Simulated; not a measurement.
# BSiH (singlet): correlated methods under varied settings at scale of all distances = 1.000

Aim: run BSiH (singlet) at one geometry under a spread of methods and options, and see what each costs and gives.

Computed with an electronic-structure code, Gaussian basis. Level: the settings change from run to run.

21 further runs of the same task are left out: 1 for a mislabelled method, 1 for a known fault of the program, 18 that didn't finish, 1 set aside as unsound or not needed.

### 1 The system

The geometry derives from a PBE0/def2-TZVP stationary point (not a proven minimum). All distances are scaled together.

3 atoms, charge 0, spin multiplicity 1.

Atoms are counted from 1 here; the program's logs count them from 0.

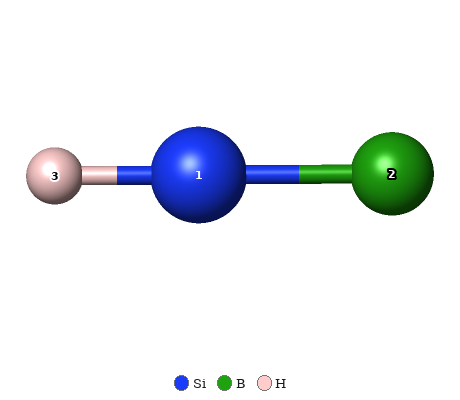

The geometry (silicon blue, boron green, hydrogen pink); atoms are numbered from 1 in the order of the file.

Geometry (Å):

| atom | x (Å) | y (Å) | z (Å) |
| --- | --- | --- | --- |
| Si1 | 0.0000 | 0.0000 | 0.1742 |
| B2 | 0.0000 | 0.0000 | -1.8643 |
| H3 | 0.0000 | 0.0000 | 1.6901 |

### 2 BCCD on UHF/6-31G

Contents of in.yaml:

```yaml
crystal:
  periodic: [false, false, false]
  atoms:
    - {symbol: Si, position_ang: [0.000000, 0.000000, 0.174230]}
    - {symbol: B, position_ang: [0.000000, 0.000000, -1.864326]}
    - {symbol: H, position_ang: [0.000000, 0.000000, 1.690095]}
basis:
  gaussian: {orbitals: 6-31G}
magnetization: {spin_polarized: true, initial_magnetization: 0}
correlation: {method: bccd, electrons: valence}
```

Command:

```
$ dft run in.yaml --threads 1 --pin off --events-out ev --progress --plain --max-ram 2393MiB
```

The log of the run, shortened:

```text
Functional definition: HF
  name "HF"
  cite "Fock, Z. Phys. 61, 126 (1930) doi:10.1007/BF01340294"
  parent pbe
[...]
298 factors; integrals over basis functions are off by at most 1.9e-4 eV
[...]
mean field -8542.48650082 eV, -313.9305885997 hartree, gradient 2.0e-6 eV, S^2 1.785010; 22 other end points of the search recorded, 0 dependent functions left out
determinant -8542.48650082 eV, -313.9305885997 hartree, with singles and doubles -8544.97603569 eV, -314.0220773187 hartree
determinant -8542.40078020 eV, -313.9274384250 hartree, with singles and doubles -8545.51122702 eV, -314.0417452374 hartree
determinant -8542.40035019 eV, -313.9274226226 hartree, with singles and doubles -8545.51911007 eV, -314.0420349340 hartree
determinant -8542.34250178 eV, -313.9252967328 hartree, with singles and doubles -8545.55489339 eV, -314.0433499468 hartree
determinant -8541.96312260 eV, -313.9113548050 hartree, with singles and doubles -8545.25413734 eV, -314.0322973660 hartree
determinant -8541.90228980 eV, -313.9091192409 hartree, with singles and doubles -8544.97895677 eV, -314.0221846665 hartree
determinant -8541.52782368 eV, -313.8953578648 hartree, with singles and doubles -8544.89972936 eV, -314.0192731128 hartree
determinant -8541.52598565 eV, -313.8952903185 hartree, with singles and doubles -8544.89989738 eV, -314.0192792874 hartree
determinant -8540.04713777 eV, -313.8409436613 hartree, with singles and doubles -8542.60187278 eV, -313.9348284413 hartree
determinant -8539.70009372 eV, -313.8281900276 hartree, with singles and doubles -8543.01569137 eV, -313.9500359939 hartree
determinant -8539.01235776 eV, -313.8029161973 hartree, with singles and doubles -8541.56798838 eV, -313.8968338903 hartree
determinant -8542.48650082 eV, -313.9305885997 hartree, with singles and doubles -8545.00797921 eV, -314.0232512217 hartree
determinant -8542.40078020 eV, -313.9274384250 hartree, with singles and doubles -8545.61130920 eV, -314.0454231896 hartree
determinant -8542.40035019 eV, -313.9274226226 hartree, with singles and doubles -8545.61084634 eV, -314.0454061799 hartree
determinant -8542.34250178 eV, -313.9252967328 hartree, with singles and doubles -8545.61512521 eV, -314.0455634255 hartree
determinant -8541.96312260 eV, -313.9113548050 hartree, with singles and doubles -8545.50225258 eV, -314.0414154327 hartree
6 core orbitals not correlated: weight in the atoms' cores, before any rotation towards them, 1.000 or more for the frozen orbitals, at most 0.000 for the correlated occupied ones
reference -8542.34250178 eV, -313.9252967328 hartree; 4, 4 occupied and 14, 14 virtual orbitals, 298 factors
second order -2.16188648 eV of doubles, -0.00000000 eV of singles
cycle   1  -3.26021734 eV  change    1.2e-2 eV  update   1.0e-2
[...]
cycle  13  -3.24387754 eV  change   -5.3e-7 eV  update   4.6e-6
WARN: the results are in doubt because among natural orbitals full CI differs from the method by +0.523 eV
Total energy: -8545.58637932 eV, -314.0445070337 hartree
In doubt: among natural orbitals full CI differs from the method by +0.523 eV
```

It took 3.6 s on 1 thread of Arm Neoverse V1, shared host.

From the report: ⟨S²⟩ of the determinant 1.000 (pure singlet: 0.00); correlation -3.2439 eV; largest double amplitude 0.38. The determinant is far from a pure spin state, so its energy mixes those of several spin states (harmless only where they are near-degenerate, as at dissociation). Mind the lines of doubt at the end of the log.

### 3 CCSD(T) on RHF/def2-TZVP

in.yaml, as its differences from that of step 2:

```diff
@@ -7,4 +7,4 @@
 basis:
-  gaussian: {orbitals: 6-31G}
-magnetization: {spin_polarized: true, initial_magnetization: 0}
-correlation: {method: bccd, electrons: valence}
+  gaussian: {orbitals: def2-TZVP}
+magnetization: {spin_polarized: false}
+correlation: {method: ccsd_t, electrons: valence, diis_vectors: 12}
```

Launched as before.

The log of the run, shortened:

```text
Functional definition: HF
  name "HF"
  cite "Fock, Z. Phys. 61, 126 (1930) doi:10.1007/BF01340294"
  parent pbe
[...]
462 factors; integrals over basis functions are off by at most 1.3e-3 eV
[...]
mean field -8543.04098765 eV, -313.9509656151 hartree, gradient 3.9e-6 eV, S^2 0.000000; 5 other end points of the search recorded, 0 dependent functions left out; unrestricted orbitals would lower it
[...]
determinant -8543.04098765 eV, -313.9509656151 hartree, with singles and doubles -8549.02302068 eV, -314.1708012742 hartree
determinant -8539.28809990 eV, -313.8130495341 hartree, with singles and doubles -8546.78021205 eV, -314.0883795770 hartree
unrestricted determinant -8544.07916163 eV, -313.9891178049 hartree, S^2 1.2333
6 core orbitals not correlated: weight in the atoms' cores, before any rotation towards them, 1.000 or more for the frozen orbitals, at most 0.000 for the correlated occupied ones
reference -8543.04098765 eV, -313.9509656151 hartree; 4, 4 occupied and 64, 64 virtual orbitals, 462 factors
second order -4.79831632 eV of doubles, -0.00000000 eV of singles
cycle   1  -5.84724543 eV  change   -2.2e-1 eV  update   2.8e-2
[...]
cycle  12  -5.87277857 eV  change   -1.7e-6 eV  update   4.9e-6
perturbative correction -0.39081103 eV, -0.0143620405 hartree
Total energy: -8549.30457726 eV, -314.1811482875 hartree
```

Wall time 2.1 s (1 thread of Arm Neoverse V1, shared host).

From the report: correlation -6.2636 eV; T1 0.035; largest double amplitude 0.13.

### 4 HF/6-31G

in.yaml, as its differences from that of step 3:

```diff
@@ -7,4 +7,7 @@
 basis:
-  gaussian: {orbitals: def2-TZVP}
+  gaussian: {orbitals: 6-31G}
 magnetization: {spin_polarized: false}
-correlation: {method: ccsd_t, electrons: valence, diis_vectors: 12}
+hamiltonian: {xc: hf}
+accuracy: high
+scf: {lower_state_search: off}
+output: {orbitals: {seedname: orbitals}}
```

Launched as before.

The log of the run:

```text
Functional definition: HF
  name "HF"
  cite "Fock, Z. Phys. 61, 126 (1930) doi:10.1007/BF01340294"
  parent pbe
  exchange = exact_x
  correlation = 0
these checks for a lower state are left out or cut short: stability, starts, cluster_reference, orbital_swaps, neighbouring_geometries, increment
508 factors; integrals over basis functions are off by at most 3.0e-9 eV
mean field evaluation 1: about -8541.0874 eV, gradient 6.9e0 eV
mean field evaluation 2: about -8541.0890 eV, gradient 6.9e0 eV
mean field evaluation 4: about -8541.4923 eV, gradient 1.3e0 eV
mean field evaluation 8: about -8541.5260 eV, gradient 2.9e-3 eV
mean field evaluation 16: about -8541.5260 eV, gradient 2.5e-8 eV
mean field -8541.52601571 eV, -313.8952914230 hartree, gradient 2.5e-8 eV, S^2 0.000000; 0 other end points of the search recorded, 0 dependent functions left out
reference -8541.52601571 eV, -313.8952914230 hartree; 10, 10 occupied and 14, 14 virtual orbitals, 508 factors
Total energy: -8541.52601571 eV, -313.8952914230 hartree
Checks for a lower state left out: stability, starts, cluster_reference, orbital_swaps, neighbouring_geometries, increment
```

It took 0.21 s on 1 thread of Arm Neoverse V1, shared host.

### 5 BCCD(T) on UHF/6-31G

in.yaml, as its differences from that of step 4:

```diff
@@ -8,6 +8,5 @@
   gaussian: {orbitals: 6-31G}
-magnetization: {spin_polarized: false}
-hamiltonian: {xc: hf}
+magnetization: {spin_polarized: true, initial_magnetization: 0}
+correlation: {method: bccd_t, electrons: all}
 accuracy: high
 scf: {lower_state_search: off}
-output: {orbitals: {seedname: orbitals}}
```

Same command.

The log of the run, shortened:

```text
Functional definition: HF
  name "HF"
  cite "Fock, Z. Phys. 61, 126 (1930) doi:10.1007/BF01340294"
  parent pbe
[...]
508 factors; integrals over basis functions are off by at most 3.0e-9 eV
[...]
mean field -8541.52601571 eV, -313.8952914230 hartree, gradient 5.9e-8 eV, S^2 0.000000; 0 other end points of the search recorded, 0 dependent functions left out
reference -8541.52601571 eV, -313.8952914230 hartree; 10, 10 occupied and 14, 14 virtual orbitals, 508 factors
second order -2.52326068 eV of doubles, -0.00000000 eV of singles
cycle   1  -3.03602746 eV  change   -5.1e-1 eV  update   1.1e-1
[...]
cycle  34  -3.47802277 eV  change    1.4e-9 eV  update   1.3e-9
perturbative correction -0.19530826 eV, -0.0071774463 hartree
Total energy: -8545.19934674 eV, -314.0302838484 hartree
Checks for a lower state left out: stability, starts, cluster_reference, orbital_swaps, neighbouring_geometries, increment
```

Wall time 1.5 s (1 thread of Arm Neoverse V1, shared host).

From the report: ⟨S²⟩ of the determinant 0.000 (pure singlet: 0.00); correlation -3.6733 eV; largest double amplitude 0.14.

### 6 BCCD(T) on UHF/6-31G*

in.yaml, as its differences from that of step 5:

```diff
@@ -7,6 +7,4 @@
 basis:
-  gaussian: {orbitals: 6-31G}
+  gaussian: {orbitals: "6-31G*"}
 magnetization: {spin_polarized: true, initial_magnetization: 0}
-correlation: {method: bccd_t, electrons: all}
-accuracy: high
-scf: {lower_state_search: off}
+correlation: {method: bccd_t, electrons: outside_noble_gas}
```

The command is unchanged.

The log of the run, shortened:

```text
Functional definition: HF
  name "HF"
  cite "Fock, Z. Phys. 61, 126 (1930) doi:10.1007/BF01340294"
  parent pbe
[...]
338 factors; integrals over basis functions are off by at most 8.4e-4 eV
[...]
mean field -8543.05388077 eV, -313.9514394283 hartree, gradient 2.9e-8 eV, S^2 1.250032; 32 other end points of the search recorded, 0 dependent functions left out
determinant -8543.05388077 eV, -313.9514394283 hartree, with singles and doubles -8547.39601733 eV, -314.1110100039 hartree
determinant -8542.95914911 eV, -313.9479581039 hartree, with singles and doubles -8546.57525374 eV, -314.0808474982 hartree
determinant -8542.68102599 eV, -313.9377372679 hartree, with singles and doubles -8547.00216685 eV, -314.0965362658 hartree
determinant -8542.47791682 eV, -313.9302731437 hartree, with singles and doubles -8546.81091889 eV, -314.0895080326 hartree
[...]
determinant -8542.68102599 eV, -313.9377372679 hartree, with singles and doubles -8547.32391271 eV, -314.1083602080 hartree
determinant -8542.08134420 eV, -313.9156993687 hartree, with singles and doubles -8546.85088573 eV, -314.0909767869 hartree
6 core orbitals not correlated: weight in the atoms' cores, before any rotation towards them, 1.000 or more for the frozen orbitals, at most 0.000 for the correlated occupied ones
reference -8543.05388077 eV, -313.9514394283 hartree; 4, 4 occupied and 26, 26 virtual orbitals, 338 factors
second order -3.10113033 eV of doubles, -0.00000000 eV of singles
cycle   1  -4.43847459 eV  change   -4.6e-2 eV  update   4.2e-2
[...]
cycle  21  -4.37539705 eV  change   -4.6e-6 eV  update   3.4e-6
perturbative correction -0.31258669 eV, -0.0114873489 hartree
WARN: the results are in doubt because among natural orbitals full CI differs from the method by +0.695 eV
Total energy: -8547.74186450 eV, -314.1237196529 hartree
In doubt: among natural orbitals full CI differs from the method by +0.695 eV
```

Wall time 6.5 s (1 thread of Arm Neoverse V1, shared host).

From the report: ⟨S²⟩ of the determinant 1.250 (pure singlet: 0.00); correlation -4.6880 eV; largest double amplitude 0.20. The determinant is far from a pure spin state, so its energy mixes those of several spin states (harmless only where they are near-degenerate, as at dissociation). The program marks this result as in doubt; its last lines say why.

(Continued in part 2 of 2.)
